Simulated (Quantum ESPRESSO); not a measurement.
# MgH₂: electron bands

MgH₂ (space group P4₂/mnm, No. 136), a = 4.517 Å and c = 3.020 Å. The bands below were calculated in Quantum ESPRESSO with the PBE functional (a plane-wave cutoff of 1034 eV). Dots are the computed points. Zero is the top of the valence band.

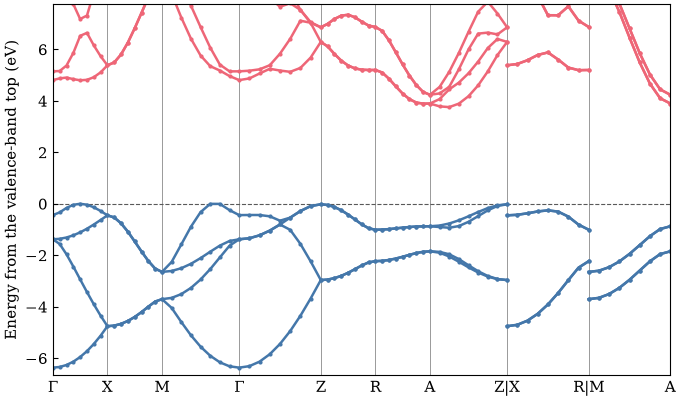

On the lines shown, the highest filled state is between X and Γ (about 50 % of the way from X), the lowest empty one between A and Z (about 25 % of the way from A). That makes an indirect gap of 3.76 eV. Vertical transitions start at 4.52 eV, between A and Z (about 25 % of the way from A). Another maximum, between Γ and M (about 38 % of the way from Γ), lies only 3 meV lower. The top valence bands (4 of them) reach down to −6.4 eV. PBE as a rule gives too small a gap, so the measured one is probably larger.

| point | highest filled (eV) | lowest empty (eV) | difference (eV) |
| --- | --- | --- | --- |
| Γ | −0.44 | 4.81 | 5.25 |
| X | −0.45 | 5.38 | 5.83 |
| M | −2.65 | 9.11 | 11.76 |
| Z | −0.02 | 6.29 | 6.31 |
| R | −1.01 | 5.20 | 6.21 |
| A | −0.87 | 3.90 | 4.77 |

Some of these levels lie outside the frame of the plot.

Wall times in the study that this comes from, which may hold more runs than are used here (Quantum ESPRESSO's pw.x, PBE, MgH2, 6 atoms, cutoff 76 Ry), all on 4 MPI ranks of Arm Neoverse V1, shared host:

| run | k-mesh | wall time |
| --- | --- | --- |
| SCF | 4×4×6 | 7.1 s |
| bands at fixed density | – | 5.8 s |

Each time is that of one step. Some steps read the files of earlier runs, which need not all be listed here.

[This study's Quantum ESPRESSO runs used version 7.5.]
